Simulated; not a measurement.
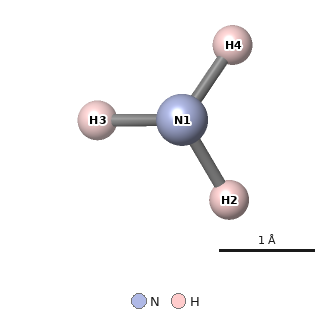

The starting structure (ball-and-stick view, seen on its broad side; atoms are numbered from 1 in the order of the input).

## Geometry relaxation, with input and output: NH3

NH3, computed with RKS PBE0-D4/def2-TZVP.

Figures and captions count atoms from 1; the log counts them from 0 in places.

The program's output:
```
Functional definition: PBE0
  name "PBE0"
  cite "Adamo & Barone, J. Chem. Phys. 110, 6158 (1999) doi:10.1063/1.478522"
  cite "Perdew, Burke & Ernzerhof, Phys. Rev. Lett. 77, 3865 (1996) doi:10.1103/PhysRevLett.77.3865"
  parent pbe
  parameter a = 0.25
  parameter kappa = 0.804
  parameter beta = 0.06672455060314922
  exchange = (1 - a)*pbe_x(kappa = kappa, mu = beta*pi^2/3) + a*exact_x
  correlation = pbe_c(beta = beta)
287 factors; their error is unknown
mean field evaluation 1: about -1532.4581 eV, gradient 5.4e1 eV
mean field evaluation 2: about -1528.0110 eV, gradient 6.8e1 eV
mean field evaluation 4: about -1537.8007 eV, gradient 1.4e-1 eV
mean field evaluation 8: about -1537.7990 eV, gradient 2.2e-1 eV
mean field -1537.79906014 eV, -56.5130731025 hartree, gradient 1.4e-5 eV, S^2 0.000000; 0 other end points of the search recorded, 0 dependent functions left out
the calculation of the forces begins
reference -1537.79907645 eV, -56.5130737020 hartree; 5, 5 occupied and 44, 44 virtual orbitals, 287 factors
relax step   1: F+E_penalty+E_count = -1537.80817145 eV  Δ(F+E_penalty+E_count) = +0.000e0 eV  max|allowed force component| = 3.946e-2 eV/Å  Δτ_max = 0.0000 Å  (21 SCF iters, accepted)
these checks for a lower state are left out or cut short: starts, cluster_reference, orbital_swaps, neighbouring_geometries, increment
287 factors; their error is unknown
mean field evaluation 16: about -1537.8009 eV, gradient 8.9e-5 eV
mean field -1537.79925310 eV, -56.5130801937 hartree, gradient 8.6e-6 eV, S^2 0.000000; 0 other end points of the search recorded, 0 dependent functions left out
the calculation of the forces begins
reference -1537.79926940 eV, -56.5130807926 hartree; 5, 5 occupied and 44, 44 virtual orbitals, 287 factors
relax step   2: F+E_penalty+E_count = -1537.80836375 eV  Δ(F+E_penalty+E_count) = -1.923e-4 eV  max|allowed force component| = 3.104e-2 eV/Å  Δτ_max = 0.0019 Å  (26 SCF iters, accepted)
these checks for a lower state are left out or cut short: starts, cluster_reference, orbital_swaps, neighbouring_geometries, increment
287 factors; their error is unknown
mean field -1537.79930582 eV, -56.5130821311 hartree, gradient 8.6e-6 eV, S^2 0.000000; 0 other end points of the search recorded, 0 dependent functions left out
the calculation of the forces begins
reference -1537.79932210 eV, -56.5130827293 hartree; 5, 5 occupied and 44, 44 virtual orbitals, 287 factors
relax step   3: F+E_penalty+E_count = -1537.80842340 eV  Δ(F+E_penalty+E_count) = -5.964e-5 eV  max|allowed force component| = 1.171e-2 eV/Å  Δτ_max = 0.0030 Å  (25 SCF iters, accepted)
these checks for a lower state are left out or cut short: starts, cluster_reference, orbital_swaps, neighbouring_geometries, increment
287 factors; their error is unknown
mean field evaluation 32: about -1537.7993 eV, gradient 4.9e-5 eV
mean field -1537.79931150 eV, -56.5130823397 hartree, gradient 8.6e-6 eV, S^2 0.000000; 0 other end points of the search recorded, 0 dependent functions left out
the calculation of the forces begins
reference -1537.79932778 eV, -56.5130829379 hartree; 5, 5 occupied and 44, 44 virtual orbitals, 287 factors
relax step   4: F+E_penalty+E_count = -1537.80842727 eV  Δ(F+E_penalty+E_count) = -3.867e-6 eV  max|allowed force component| = 3.934e-4 eV/Å  Δτ_max = 0.0005 Å  (26 SCF iters, accepted)
```

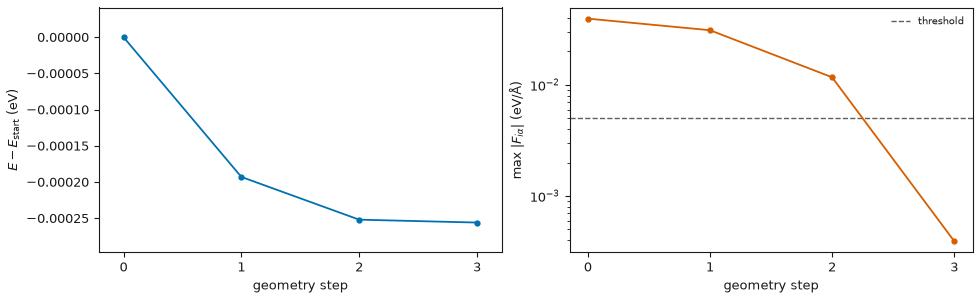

Progress of the relaxation, step by step (the first geometry is step 0 here and step 1 in the log). N1 moves most after the best rigid fit: 0.004 Å. By element the largest moves are N 0.004 Å, H 0.003 Å. After 3 geometry steps the energy has fallen by next to nothing (0.0 eV). Largest force component: 0.039 eV/Å at the start, 0.00039 eV/Å at the end. (Atoms are counted from 1 in the order of the input.)

```
287 factors; their error is unknown
mean field -1537.79931150 eV, -56.5130823397 hartree, gradient 8.6e-6 eV, S^2 0.000000; 1 other end points of the search recorded, 0 dependent functions left out
the calculation of the forces begins
reference -1537.79932778 eV, -56.5130829379 hartree; 5, 5 occupied and 44, 44 virtual orbitals, 287 factors
Total energy: -1537.80844355 eV, -56.5134179363 hartree
Atom 0 at     0.129215     0.414720    -1.948547 Å, force    -0.000086    -0.000393    -0.000098 eV/Å
Atom 1 at    -0.827560     0.167248    -2.169100 Å, force     0.000056     0.000107     0.000077 eV/Å
Atom 2 at     0.245720     1.392032    -2.186404 Å, force     0.000008     0.000179    -0.000068 eV/Å
Atom 3 at     0.724693    -0.115934    -2.572340 Å, force     0.000022     0.000107     0.000089 eV/Å
Dipole moment:    -0.076573     0.062313    -0.338524 e Å
```

Trajectory as extended XYZ (Å, eV, eV/Å), 4 frames, from step=1 to step=4:
```
4
Properties=species:S:1:pos:R:3:forces:R:3 step=1 energy=-1537.80817
N     0.1283    0.4157   -1.9528    0.0059  -0.0126   0.0231
H    -0.8296    0.1659   -2.1674    0.0373   0.0192  -0.0132
H     0.2467    1.3945   -2.1846   -0.0113  -0.0395  -0.0158
H     0.7268   -0.1181   -2.5717   -0.0318   0.0328   0.0059
4
Properties=species:S:1:pos:R:3:forces:R:3 step=2 energy=-1537.80836
N     0.1287    0.4153   -1.9510    0.0069  -0.0095   0.0310
H    -0.8283    0.1667   -2.1682    0.0010   0.0048  -0.0104
H     0.2462    1.3930   -2.1854   -0.0034  -0.0013  -0.0119
H     0.7255   -0.1168   -2.5718   -0.0045   0.0060  -0.0087
4
Properties=species:S:1:pos:R:3:forces:R:3 step=3 energy=-1537.80842
N     0.1293    0.4146   -1.9481   -0.0024   0.0040  -0.0117
H    -0.8276    0.1673   -2.1692    0.0074   0.0007   0.0025
H     0.2457    1.3920   -2.1866   -0.0004  -0.0076   0.0035
H     0.7247   -0.1159   -2.5725   -0.0047   0.0030   0.0057
4
Properties=species:S:1:pos:R:3:forces:R:3 step=4 energy=-1537.80843
N     0.1292    0.4147   -1.9485   -0.0001  -0.0004  -0.0001
H    -0.8276    0.1672   -2.1691    0.0001   0.0001   0.0001
H     0.2457    1.3920   -2.1864    0.0000   0.0002  -0.0001
H     0.7247   -0.1159   -2.5723    0.0000   0.0001   0.0001
```

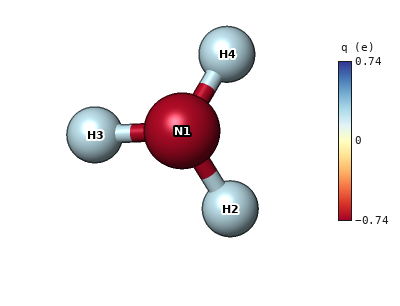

Mulliken charges, as the colour of each atom (ball-and-stick view, seen on its broad side; atoms are numbered from 1 in the order of the input; Mulliken charges depend strongly on the basis). By element: N −0.70 and H +0.23 e.

The run was set up as follows.

Input:
```yaml
crystal:
  periodic: [false, false, false]
  atoms:
    - {symbol: N, position_ang: [0.128278, 0.415691, -1.952764]}
    - {symbol: H, position_ang: [-0.829615, 0.165889, -2.167372]}
    - {symbol: H, position_ang: [0.246652, 1.394546, -2.184563]}
    - {symbol: H, position_ang: [0.726752, -0.118060, -2.571692]}
basis:
  gaussian: {orbitals: def2-TZVP}
hamiltonian: {xc: pbe0, dispersion: d4}
relax: {f_tol: 0.005, max_steps: 200}
```

Run as:
```bash
dft run in.yaml --threads 4 --pin off --events-out ev --progress --plain --max-ram 9574MiB
```

Summary:

| quantity | value |
| --- | --- |
| outcome | converged |
| total energy | −1537.8084 eV |
| mean-field energy | −1537.7993 eV |
| dispersion energy | −0.0091 eV |
| SCF solution under orbital rotations | stable |
| largest force (length of the vector) at the end | under 0.001 eV/Å |
| dipole moment | 1.69 D |
| hardware | 4 threads of Intel Xeon @ 2.90GHz, 163 GiB of memory available, shared host |
| wall time | 1.3 s (CPU time 3.6 s) |
| peak memory | 0.53 GiB |
